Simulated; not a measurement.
**The substitutional impurity Y_Sr in SrO (Fm-3m) at charge −1**

Wanted: the geometry of Y_Sr at charge −1 in SrO (Fm-3m), and the states that it brings. We take a cell of 54 host atoms with 1 Sr taken out and 1 Y put in.

Main program and level: unnamed code; plane-wave PAW DFT, r2SCAN; relaxation and single points of a defect supercell at fixed charge in a uniform background.

### Step 1. Starting point

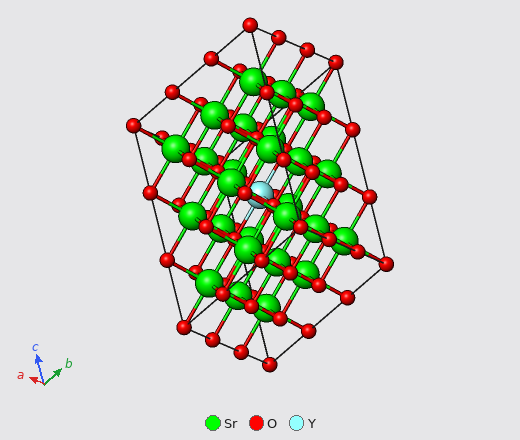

Start, viewed from a free direction; strontium green, oxygen red, yttrium light teal. Bonds to atoms that aren't drawn are left out. Some periodic images of atoms are drawn too.

The cell holds 54 atoms: 26 Sr, 27 O and 1 Y. Cell: a = 10.947 Å, b = 10.947 Å, c = 10.947 Å, α = 60.0°, β = 60.0°, γ = 60.0°. It derives from SrO (space group Fm-3m). Nearest the centre at fractional (0.500, 0.500, 0.500): Y27 at 0.00 Å, O30 at 2.58 Å, O34 at 2.58 Å, O46 at 2.58 Å, O36 at 2.58 Å, O52 at 2.58 Å, O48 at 2.58 Å, Sr45 at 3.65 Å. The cell carries charge −1.

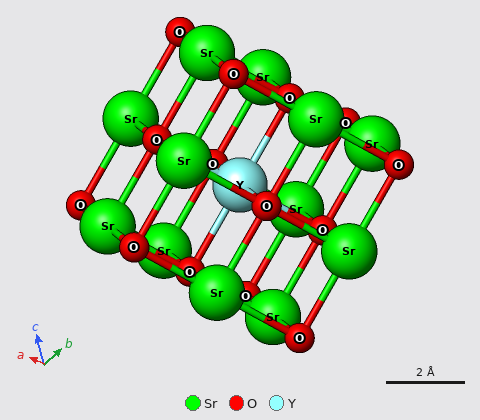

The atoms within 5 Å of the centre.

The host's dielectric constants go in as inputs: 3.86 for the electrons alone, 21.43 with the ions, computed on the host (DFPT, PBEsol, on the r2SCAN cell), and a cell off the functional's own equilibrium shifts the ionic part.

The cell's shortest repeat is 10.9 Å.

The run is spin-polarised, with the moment locked to 2 μB.

### Step 2. Relaxation, r2SCAN

Random displacements of about 0.05 Å break the site symmetry at the start, so that the relaxation can reach a distorted minimum if there is one. Forces are taken at one point at (¼, ¼, ¼). The cell holds 1 electron more than the neutral one, with a uniform background that keeps it neutral on the whole. The moment is locked at 2 μB to get this spin state; other moments, where tried, are runs of their own.

qm1_M2.relax/input.yaml

```yaml
crystal:
  lattice:
    - [0.0, 7.74040792, 7.74040792]
    - [7.74040792, 0.0, 7.74040792]
    - [7.74040792, 7.74040792, 0.0]
  atoms:
    - { symbol: Sr, position: [0.16666667, 0.16666667, 0.16666667] }
    - { symbol: O, position: [0.0, 0.0, 0.0] }
    - { symbol: Sr, position: [0.16666667, 0.16666667, 0.5] }
    - { symbol: O, position: [0.0, 0.0, 0.33333333] }
    - { symbol: Sr, position: [0.16666667, 0.16666667, 0.83333333] }
    - { symbol: O, position: [0.0, 0.0, 0.66666667] }
    - { symbol: Sr, position: [0.16666667, 0.5, 0.16666667] }
    - { symbol: O, position: [0.0, 0.33333333, 0.0] }
    - { symbol: Sr, position: [0.16666667, 0.5, 0.5] }
    - { symbol: O, position: [0.0, 0.33333333, 0.33333333] }
    - { symbol: Sr, position: [0.16666667, 0.5, 0.83333333] }
    - { symbol: O, position: [0.0, 0.33333333, 0.66666667] }
    - { symbol: Sr, position: [0.16666667, 0.83333333, 0.16666667] }
    - { symbol: O, position: [0.0, 0.66666667, 0.0] }
    - { symbol: Sr, position: [0.16666667, 0.83333333, 0.5] }
    - { symbol: O, position: [0.0, 0.66666667, 0.33333333] }
    - { symbol: Sr, position: [0.16666667, 0.83333333, 0.83333333] }
    - { symbol: O, position: [0.0, 0.66666667, 0.66666667] }
    - { symbol: Sr, position: [0.5, 0.16666667, 0.16666667] }
    - { symbol: O, position: [0.33333333, 0.0, 0.0] }
    - { symbol: Sr, position: [0.5, 0.16666667, 0.5] }
    - { symbol: O, position: [0.33333333, 0.0, 0.33333333] }
    - { symbol: Sr, position: [0.5, 0.16666667, 0.83333333] }
    - { symbol: O, position: [0.33333333, 0.0, 0.66666667] }
    - { symbol: Sr, position: [0.5, 0.5, 0.16666667] }
    - { symbol: O, position: [0.33333333, 0.33333333, 0.0] }
    - { symbol: "Y", position: [0.5, 0.5, 0.5] }
    - { symbol: O, position: [0.33333333, 0.33333333, 0.33333333] }
    - { symbol: Sr, position: [0.5, 0.5, 0.83333333] }
    - { symbol: O, position: [0.33333333, 0.33333333, 0.66666667] }
    - { symbol: Sr, position: [0.5, 0.83333333, 0.16666667] }
    - { symbol: O, position: [0.33333333, 0.66666667, 0.0] }
    - { symbol: Sr, position: [0.5, 0.83333333, 0.5] }
    - { symbol: O, position: [0.33333333, 0.66666667, 0.33333333] }
    - { symbol: Sr, position: [0.5, 0.83333333, 0.83333333] }
    - { symbol: O, position: [0.33333333, 0.66666667, 0.66666667] }
    - { symbol: Sr, position: [0.83333333, 0.16666667, 0.16666667] }
    - { symbol: O, position: [0.66666667, 0.0, 0.0] }
    - { symbol: Sr, position: [0.83333333, 0.16666667, 0.5] }
    - { symbol: O, position: [0.66666667, 0.0, 0.33333333] }
    - { symbol: Sr, position: [0.83333333, 0.16666667, 0.83333333] }
    - { symbol: O, position: [0.66666667, 0.0, 0.66666667] }
    - { symbol: Sr, position: [0.83333333, 0.5, 0.16666667] }
    - { symbol: O, position: [0.66666667, 0.33333333, 0.0] }
    - { symbol: Sr, position: [0.83333333, 0.5, 0.5] }
    - { symbol: O, position: [0.66666667, 0.33333333, 0.33333333] }
    - { symbol: Sr, position: [0.83333333, 0.5, 0.83333333] }
    - { symbol: O, position: [0.66666667, 0.33333333, 0.66666667] }
    - { symbol: Sr, position: [0.83333333, 0.83333333, 0.16666667] }
    - { symbol: O, position: [0.66666667, 0.66666667, 0.0] }
    - { symbol: Sr, position: [0.83333333, 0.83333333, 0.5] }
    - { symbol: O, position: [0.66666667, 0.66666667, 0.33333333] }
    - { symbol: Sr, position: [0.83333333, 0.83333333, 0.83333333] }
    - { symbol: O, position: [0.66666667, 0.66666667, 0.66666667] }
  host:
    repeats: [3, 3, 3]
    atoms:
      - { symbol: Sr, position: [0.5, 0.5, 0.5] }
      - { symbol: O, position: [0.0, 0.0, 0.0] }
total_charge: -1
basis:
  ecutwfc: 500
  xc_grid: 2
hamiltonian:
  xc: r2scan
  pseudopotentials: { kind: paw, paw: { folder: soft_1 } }
kpoints:
  mp_grid: { grid: [1, 1, 1], shift: [0.25, 0.25, 0.25] }
magnetization:
  spin_polarized: true
  initial_magnetization: 2
  spin_locking: { lock_magnetization: hard }
scf:
  occupations: { method: fixed }
  max_iter: 100
output:
  forces: true
  charged_corrections:
    epsilon: 3.86
    static_epsilon: 21.43
    defect_position: [0.5, 0.5, 0.5]
relax:
  f_tol: 0.02
  max_steps: 80
  random_displacement: { amplitude: 0.05, seed: 5047 }
checkpoint:
  write: "../qm1_M2.relax.run"
  compress: false
  write_wavefunctions: true
  write_every: 100000
```

Command:

```sh
dft run input.yaml --threads 4 --pin off --max-ram 15073MiB --backend cpu --events-out ev --progress --plain --runs-dir out
```

Numbers of over 12 decimals in the logs are rounded to 6 here.

The log of the run:

```text
[... repeated set-up lines and file paths are left out, and long positions are rounded to six places ...]
Warning: This run holds its total moment fixed (magnetization.spin_locking.lock_magnetization: hard) and mixes its density by anderson or broyden (scf.mixing.algorithm, typed or taken by auto). [...]
Engine: dft, x86_64-unknown-linux-gnu
Pseudopotentials: kind: paw
Pseudopotential: Sr, paw, valence charge 10, recommended cutoff 500 eV (meta_gga), soft_1/Sr.paw
Pseudopotential: O, paw, valence charge 6, recommended cutoff 500 eV (meta_gga), soft_1/O.paw
Pseudopotential: Y, paw, valence charge 11, recommended cutoff 500 eV (meta_gga), soft_1/Y.paw
Functional definition: r2SCAN
  parameter k0 = 0.174
  parameter k1 = 0.065
  parameter a1 = 4.9479
  exchange = r2scan_x(k0 = k0, k1 = k1, a1 = a1)
  correlation = r2scan_c
Crystal: 54 atoms, lattice volume = 927.516 Å³
Basis set: ecut = 500 eV, 23505 PW (Γ), exchange–correlation on 160×160×160 points (8 copies of the dense FFT grid, shifted against one another)
Bands: 272, of which v1, the nominal top of the filled ones, is band 217 counted from 1 (216 counted from 0)
Symmetry: 1 space group operations
k-points: 1
Non-local potential: Sr, projectors of the file, l = 0: 3, l = 1: 2, l = 2: 2
Non-local potential: O, projectors of the file, l = 0: 2, l = 1: 2, l = 2: 1
Non-local potential: Y, projectors of the file, l = 0: 3, l = 1: 2, l = 2: 2, l = 3: 1
PAW form: soft (Blöchl's): semilocal exchange-correlation on the pseudo side does not see the compensation charge
PAW frozen core: Sr, regenerated for the run's functional (the file was generated under x = pbe(κ = 0.804, μ = 0.219515), c = pbe(β = 0.066725))
PAW frozen core: O, regenerated for the run's functional (the file was generated under x = pbe(κ = 0.804, μ = 0.219515), c = pbe(β = 0.066725))
PAW frozen core: Y, regenerated for the run's functional (the file was generated under x = pbe(κ = 0.804, μ = 0.219515), c = pbe(β = 0.066725))
PAW one-centre angular grid: Sr, 302 points (default); XC on 160 Gauss nodes
PAW one-centre angular grid: O, 302 points (default); XC on 160 Gauss nodes
PAW one-centre angular grid: Y, 590 points (default); XC on 160 Gauss nodes
Initial density: superposition of atomic densities (chi_scale 0.1, normalization cell, long waves kept (reshape's long-wave potential 0.07 eV rms))
Starting moments: Σ|m| = 2 μB on 54 of 54 sites
Initial wavefunctions: pseudopotential atomic-orbital guess
Functional: x = r2scan, c = r2scan; τ floored in thin density (d = 2e-4 eV/Å³)
SCF iter   1: F=—  HF=-111724.106791 eV  |F-HF|=—  |Δ(HF+E_count)|=         —  Δρ=4.02e-2 (↑4.02e-2 ↓3.87e-2)  dr2=4.72e1  dr2_τ=4.77e-1  dr2_m=3.00e-2  M=2.000 μB ∫|m|=2.005 μB  β_m=1.20  ethr=3.10e-3  ⟨swp⟩=14.5  Hψ=2905  notcnv=0  defer=102
preconditioner: auto → Resta (q_TF=auto, 2.404 Å⁻¹)  ε∞=3.2  [insulator: Δε(μ)=0.008 eV  Ē_g=15.773 eV  n_scr=228 (ndim 8)  ℏωp=23.6 eV  f_vac=0.000  ε∞_Penn≈3.2]
spin=Collinear: Resta preconditioning applied to the charge; magnetization (m = ρ↑ − ρ↓) channel mixes plain (no charge-response kernel on spin).
SCF iter   2: F=—  HF=-111720.485981 eV  |F-HF|=—  |Δ(HF+E_count)|=    3.62e0  Δρ=1.56e-2 (↑1.56e-2 ↓1.56e-2)  dr2=9.34e0  dr2_τ=1.91e-1  dr2_m=3.89e-3  M=2.000 μB ∫|m|=2.115 μB  β_m=1.20  ethr=3.10e-3  ⟨swp⟩=6.0  Hψ=1167  notcnv=0  defer=102  κ⁻¹=1.0e0(r=1)
SCF iter   3: F=—  HF=-111720.985704 eV  |F-HF|=—  |Δ(HF+E_count)|=   5.00e-1  Δρ=9.95e-3 (↑9.95e-3 ↓9.72e-3)  dr2=4.07e0  dr2_τ=3.65e-2  dr2_m=7.85e-3  M=2.000 μB ∫|m|=2.195 μB  β_m=1.20  ethr=2.15e-3  ⟨swp⟩=5.5  Hψ=627  notcnv=0  defer=102  κ⁻¹=4.3e-2(r=2)
SCF iter   4: F=—  HF=-111722.259708 eV  |F-HF|=—  |Δ(HF+E_count)|=    1.27e0  Δρ=5.18e-3 (↑5.09e-3 ↓5.18e-3)  dr2=1.35e0  dr2_τ=7.94e-3  dr2_m=9.08e-4  M=2.000 μB ∫|m|=2.215 μB  β_m=1.20  ethr=9.39e-4  ⟨swp⟩=5.0  Hψ=886  notcnv=0  defer=105  κ⁻¹=7.5e-3(r=3)
SCF iter   5: F=—  HF=-111722.440911 eV  |F-HF|=—  |Δ(HF+E_count)|=   1.81e-1  Δρ=2.71e-3 (↑2.71e-3 ↓2.43e-3)  dr2=1.68e-1  dr2_τ=6.95e-3  dr2_m=1.39e-2  M=2.000 μB ∫|m|=2.228 μB  β_m=1.20  ethr=3.10e-4  ⟨swp⟩=6.5  Hψ=1028  notcnv=0  defer=105  κ⁻¹=5.0e-3(r=4)
SCF iter   6: F=—  HF=-111722.510497 eV  |F-HF|=—  |Δ(HF+E_count)|=   6.96e-2  Δρ=1.70e-3 (↑1.70e-3 ↓1.37e-3)  dr2=1.16e-1  dr2_τ=1.40e-3  dr2_m=1.99e-3  M=2.000 μB ∫|m|=2.260 μB  β_m=1.20  ethr=3.87e-5  ⟨swp⟩=7.5  Hψ=911  notcnv=0  defer=106  κ⁻¹=6.9e-4(r=5)
SCF iter   7: F=—  HF=-111722.511936 eV  |F-HF|=—  |Δ(HF+E_count)|=   1.44e-3  Δρ=9.52e-4 (↑9.52e-4 ↓9.13e-4)  dr2=2.40e-2  dr2_τ=3.99e-4  dr2_m=1.72e-4  M=2.000 μB ∫|m|=2.260 μB  β_m=1.20  ethr=2.67e-5  ⟨swp⟩=8.0  Hψ=914  notcnv=0  defer=106  κ⁻¹=2.2e-4(r=6)
SCF iter   8: F=—  HF=-111722.523128 eV  |F-HF|=—  |Δ(HF+E_count)|=   1.12e-2  Δρ=5.58e-4 (↑5.58e-4 ↓3.45e-4)  dr2=1.42e-2  dr2_τ=1.71e-4  dr2_m=6.08e-4  M=2.000 μB ∫|m|=2.254 μB  β_m=1.20  ethr=5.53e-6  ⟨swp⟩=5.5  Hψ=904  notcnv=0  defer=106  κ⁻¹=6.6e-5(r=7)
SCF iter   9: F=—  HF=-111722.523100 eV  |F-HF|=—  |Δ(HF+E_count)|=   2.78e-5  Δρ=1.81e-4 (↑1.60e-4 ↓1.81e-4)  dr2=9.69e-4  dr2_τ=1.08e-5  dr2_m=6.47e-6  M=2.000 μB ∫|m|=2.249 μB  β_m=1.20  ethr=3.28e-6  ⟨swp⟩=6.5  Hψ=905  notcnv=0  defer=106  κ⁻¹=1.6e-5(r=8)
SCF iter  10: F=—  HF=-111722.525112 eV  |F-HF|=—  |Δ(HF+E_count)|=   2.01e-3  Δρ=1.01e-4 (↑9.23e-5 ↓1.01e-4)  dr2=2.87e-4  dr2_τ=4.12e-6  dr2_m=2.40e-6  M=2.000 μB ∫|m|=2.247 μB  β_m=1.20  ethr=2.23e-7  ⟨swp⟩=3.0  Hψ=985  notcnv=0  defer=106  κ⁻¹=5.0e-5(r=8)
SCF iter  11: F=—  HF=-111722.525219 eV  |F-HF|=—  |Δ(HF+E_count)|=   1.07e-4  Δρ=3.74e-5 (↑3.74e-5 ↓3.30e-5)  dr2=3.87e-5  dr2_τ=5.58e-7  dr2_m=5.99e-7  M=2.000 μB ∫|m|=2.246 μB  β_m=1.20  ethr=6.61e-8  ⟨swp⟩=3.0  Hψ=856  notcnv=0  defer=106  κ⁻¹=1.2e-5(r=8)
SCF iter  12: F=—  HF=-111722.525225 eV  |F-HF|=—  |Δ(HF+E_count)|=   5.53e-6  Δρ=2.50e-5 (↑2.50e-5 ↓2.14e-5)  dr2=1.78e-5  dr2_τ=1.47e-7  dr2_m=1.47e-7  M=2.000 μB ∫|m|=2.246 μB  β_m=1.20  ethr=2.30e-9  ⟨swp⟩=6.0  Hψ=1592  notcnv=0  κ⁻¹=2.6e-6(r=8)
SCF iter  13: F=—  HF=-111722.525230 eV  |F-HF|=—  |Δ(HF+E_count)|=   5.78e-6  Δρ=1.46e-5 (↑1.46e-5 ↓1.16e-5)  dr2=7.31e-6  dr2_τ=3.66e-8  dr2_m=1.74e-7  M=2.000 μB ∫|m|=2.246 μB  β_m=1.20  ethr=2.30e-9  ⟨swp⟩=5.5  Hψ=1511  notcnv=0  κ⁻¹=8.4e-6(r=8)
SCF iter  14: F=—  HF=-111722.525231 eV  |F-HF|=—  |Δ(HF+E_count)|=   1.06e-6  Δρ=1.23e-5 (↑1.23e-5 ↓9.12e-6)  dr2=5.20e-6  dr2_τ=2.16e-8  dr2_m=8.56e-8  M=2.000 μB ∫|m|=2.245 μB  β_m=1.20  ethr=1.68e-9  ⟨swp⟩=5.0  Hψ=1424  notcnv=0  κ⁻¹=2.4e-6(r=8)
[...]
SCF iter   2: F=—  HF=-111723.551100 eV  |F-HF|=—  |Δ(HF+E_count)|=   1.16e-3  Δρ=1.08e-4 (↑1.07e-4 ↓1.08e-4)  dr2=3.38e-4  dr2_τ=5.56e-6  dr2_m=1.13e-7  M=2.000 μB ∫|m|=2.297 μB  β_m=1.20  ethr=2.37e-7  ⟨swp⟩=2.0  Hψ=1005  notcnv=0  defer=105  κ⁻¹=1.0e0(r=1)
SCF iter   3: F=—  HF=-111723.551052 eV  |F-HF|=—  |Δ(HF+E_count)|=   4.71e-5  Δρ=6.24e-5 (↑6.24e-5 ↓6.24e-5)  dr2=1.03e-4  dr2_τ=1.61e-6  dr2_m=2.24e-8  M=2.000 μB ∫|m|=2.297 μB  β_m=1.20  ethr=7.80e-8  ⟨swp⟩=2.5  Hψ=769  notcnv=0  defer=102  κ⁻¹=2.6e-2(r=2)
SCF iter   4: F=—  HF=-111723.551043 eV  |F-HF|=—  |Δ(HF+E_count)|=   9.48e-6  Δρ=1.97e-5 (↑1.97e-5 ↓1.96e-5)  dr2=1.00e-5  dr2_τ=2.07e-7  dr2_m=4.99e-9  M=2.000 μB ∫|m|=2.297 μB  β_m=1.20  ethr=2.37e-8  ⟨swp⟩=2.0  Hψ=769  notcnv=0  defer=97  κ⁻¹=1.5e-3(r=3)
SCF iter   5: F=—  HF=-111723.552772 eV  |F-HF|=—  |Δ(HF+E_count)|=   1.73e-3  Δρ=9.86e-6 (↑9.82e-6 ↓9.86e-6)  dr2=3.25e-6  dr2_τ=4.16e-8  dr2_m=2.28e-9  M=2.000 μB ∫|m|=2.297 μB  β_m=1.20  ethr=2.31e-9  ⟨swp⟩=2.5  Hψ=606  notcnv=0  defer=95  κ⁻¹=2.5e-4(r=4)
SCF iter   6: F=—  HF=-111723.552773 eV  |F-HF|=—  |Δ(HF+E_count)|=   4.54e-7  Δρ=2.87e-6 (↑2.67e-6 ↓2.87e-6)  dr2=2.53e-7  dr2_τ=4.28e-9  dr2_m=5.20e-9  M=2.000 μB ∫|m|=2.297 μB  β_m=1.20  ethr=7.49e-10  ⟨swp⟩=2.0  Hψ=795  notcnv=0  defer=95  κ⁻¹=3.3e-5(r=5)
SCF iter   7: F=-111723.552773 eV  HF=-111723.552773 eV  |F-HF|=6.87e-9  |Δ(HF+E_count)|=   4.17e-8  Δρ=1.76e-6 (↑1.76e-6 ↓1.73e-6)  dr2=7.66e-8  dr2_τ=1.48e-9  dr2_m=2.90e-10  M=2.000 μB ∫|m|=2.297 μB  ethr=2.30e-11  ⟨swp⟩=4.5  Hψ=1588  notcnv=0
SCF 6 converged in 7 iterations: F = -111723.552773 eV  dr2 = 7.66e-8
relax step   6: F+E_penalty+E_count = -111723.55277267 eV  Δ(F+E_penalty+E_count) = -1.905e-4 eV  max|allowed force component| = 1.577e-2 eV/Å  Δτ_max = 0.0057 Å  (7 SCF iters, accepted)
NSCF: frozen V_eff on 1 k-points
the band table was solved once a step of the walk had ended and its energy, with any forces and stress, was formed, with the checks that follow a solve (2842 applications of the Hamiltonian). They found nothing against the state; [...]
iter 1 solved again at ethr=1.77e-11 eV; its pass at ethr=3.10e-3 eV (dr2=7.67e-8 eV) is discarded
SCF iter   1: F=—  HF=-111723.552773 eV  |F-HF|=—  |Δ(HF+E_count)|=         —  Δρ=1.76e-6 (↑1.76e-6 ↓1.73e-6)  dr2=7.66e-8  dr2_τ=1.49e-9  dr2_m=2.90e-10  M=2.000 μB ∫|m|=2.297 μB  β_m=1.20  ethr=1.77e-11  ⟨swp⟩=1.0  Hψ=1510  notcnv=0
SCF iter   2: F=-111723.552773 eV  HF=-111723.552773 eV  |F-HF|=9.44e-9  |Δ(HF+E_count)|=   8.89e-9  Δρ=1.28e-6 (↑1.27e-6 ↓1.28e-6)  dr2=4.11e-8  dr2_τ=7.61e-10  dr2_m=1.84e-11  M=2.000 μB ∫|m|=2.297 μB  ethr=1.77e-11  ⟨swp⟩=3.0  Hψ=1196  notcnv=0
SCF 7 converged in 2 iterations: F = -111723.552773 eV  dr2 = 4.11e-8
NSCF: frozen V_eff on 1 k-points
the band table was solved once a step of the walk had ended and its energy, with any forces and stress, was formed, with the checks that follow a solve (1917 applications of the Hamiltonian). They found nothing against the state; [...]
SCF converged after 2 iterations
Stability not checked: this state was not tested for a lower state beside it, because the mixer in use, unlike msr1, does not test its closes by its own steps (another_mixer; see scf.mixing.algorithm and scf.lower_state_search)
Magnetization: 2.0000 μB (218.0000 up, 216.0000 down)
Absolute magnetization: 2.2853 μB (∫|ρ↑−ρ↓|, with the PAW one-centre terms)
Spin contamination: 0.0012 ħ² per cell (⟨S²⟩ above its minimum at these occupations)
Per-site moments (μB) at R_I (Å): [(0.014457, 1.062629), (-0.00356187, 1.062989), (0.015634, 1.064080), [... 51 left out ...]
Free energy (F): -111723.552773 eV
Harris-Foulkes:  -111723.552773 eV  (|F-HF|=9.44e-9)
Internal energy: -111723.552773 eV  (E = F + TS)
E sigma→0 (E₀):  -111723.552773 eV
Fermi energy:    11.647647 (↑ 11.647647, ↓ 7.436775) eV
--- Per-component energies (eV) ---
  E_band       = -1955.144622
  E_kinetic    = 11045.444680
  E_local      = -23967.227220  (includes V_loc(G=0)·N_el)
  E_nonlocal   = 7462.842893
  E_hartree    = 6477.353668
  E_xc         = -6444.527240
  E_vxc        = -7516.714289  (∫ρ·V_xc dr)
  E_paw        = -77778.426731  (= ΣΔE_a)
  E_vpaw       = -2364.928957  (= ΣTr[D̂ρ^β])
  E_aug_tail   = 0.007322  (compensation charges beyond the density's cutoff)
  E_vtau       = 430.724689  (kinetic-family band-sum trace: ∫τ·v_τ [+ j·A + Jᵃ·Aᵃ] dr)
  E_ewald      = -28514.206840
  E_core_change = -4.813304  (= ΣΔE_core)
  E_smearing   = -0.000000  (= −TS)
  E_closure    = -0.000000  (closes the sum)
  E_deformation_potential = -18.573027  (in the stress; not in F)
  Σ components = -111723.552773   (vs F -111723.552773, Δ=0.00e0)
--- Forces (eV/Å), atoms counted from 1 ---
  atom   1  Sr     0.00450577     0.00351484     0.00555142
  atom   2  O      0.00083514     0.00091628     0.00067964
  [... 6 atoms left out ...]
  atom   9  Sr     0.01306695    -0.00706002    -0.00633128
  [... 1 atom left out ...]
  atom  11  Sr     0.00063499     0.00079353    -0.00487446
  [... 3 atoms left out ...]
  atom  15  Sr     0.00191300    -0.00524999    -0.00192306
  [... 11 atoms left out ...]
  atom  27  Y     -0.00275252     0.00038000    -0.00024721
  [... 2 atoms left out ...]
  atom  30  O     -0.00472190    -0.00377706     0.00297023
  [... 3 atoms left out ...]
  atom  34  O     -0.00384498     0.00270483    -0.00329171
  [... 1 atom left out ...]
  atom  36  O     -0.00100611     0.00402941     0.00513860
  [... 9 atoms left out ...]
  atom  46  O      0.00175588    -0.00527406    -0.00566580
  [... 1 atom left out ...]
  atom  48  O      0.00399424    -0.00272753     0.00403349
  [... 3 atoms left out ...]
  atom  52  O      0.00509570     0.00394620    -0.00315130
  [... 2 atoms left out ...]
  max |Σ_I F_I| component: 1.69e-4 eV/Å
--- Charged-cell corrections in eV (Makov–Payne, q = -1.000 e, ε = 21.430) ---
  F (periodic)     = -111723.552773  (uncorrected; the corrections below are reported, never added to it)
  E_corr1          = +0.099502  (monopole, q²α_M/2εL)
  F Makov-Payne    = -111723.453271  (F + E_corr1; no measured alignment; for a localised charge, not one spread in a band: unchecked)
  no potential alignment in this run, which stands beside a crystal: run the host's input off dft write-host-input, and read the two finished runs by dft place-levels (neither reads a slab, a wire or a sheet, whose cell leaves a vacuum)
--- Band table (eV) ---
  k-point 0 ↑: bands = ["-33.6204", "-25.9115", "-25.8617", "-25.8587", [... 264 left out ...] "15.4111", "15.5001", "15.7823", "15.8037"]
  k-point 0 ↓: bands = ["-33.5712", "-25.8851", "-25.8355", "-25.8323", [... 264 left out ...] "15.4669", "15.5562", "15.8369", "15.8834"]
--- Relaxed structure (6 steps of the walk, 6 accepted, 0 SCFs on fresh bases) ---
  F+E_penalty+E_count = -111723.55277267 eV   max|allowed force component| = 1.577e-2 eV/Å
  atoms:
    - { symbol: Sr, position: [0.166866, 0.166652, 0.166997] }
    - { symbol: O, position: [5.49601534220386e-5, -0.000150, 0.000152] }
    [... 6 atoms left out ...]
    - { symbol: Sr, position: [0.166647, 0.500300, 0.500627] }
    [... 1 atom left out ...]
    - { symbol: Sr, position: [0.167286, 0.499880, 0.832959] }
    [... 3 atoms left out ...]
    - { symbol: Sr, position: [0.167320, 0.832649, 0.500178] }
    [... 11 atoms left out ...]
    - { symbol: Y, position: [0.500055, 0.499874, 0.500196] }
    [... 2 atoms left out ...]
    - { symbol: O, position: [0.346638, 0.346445, 0.653219] }
    [... 3 atoms left out ...]
    - { symbol: O, position: [0.346648, 0.652882, 0.346775] }
    [... 1 atom left out ...]
    - { symbol: O, position: [0.347032, 0.653268, 0.653604] }
    [... 9 atoms left out ...]
    - { symbol: O, position: [0.653108, 0.346449, 0.346771] }
    [... 1 atom left out ...]
    - { symbol: O, position: [0.653477, 0.346843, 0.653617] }
    [... 3 atoms left out ...]
    - { symbol: O, position: [0.653487, 0.653294, 0.347147] }
    [... 2 atoms left out ...]
```

Wall time 4.4 min (4 threads of Intel Xeon Platinum 8375C at 2.90GHz (Ice Lake), shared host); peak memory 4 GiB; 17 min of CPU time.

(Continued in part 2 of 2.)

[Logs are printed without paths, hosts, clocks, repeated set-up lines and the standing remarks that a program may print on its own settings, such as how far it seeks lower states.]

[Hosts, paths, dates, database ids (printed as entryN), source tags and the programs' standing remarks are cut or masked in the printed files.]

[A defect's name tells the site on which it was built; relaxed atoms can leave that site.]

[For some hosts the program warned that the k-mesh of the response run may be too coarse for force constants and the static dielectric constant; such warnings are not shown here.]
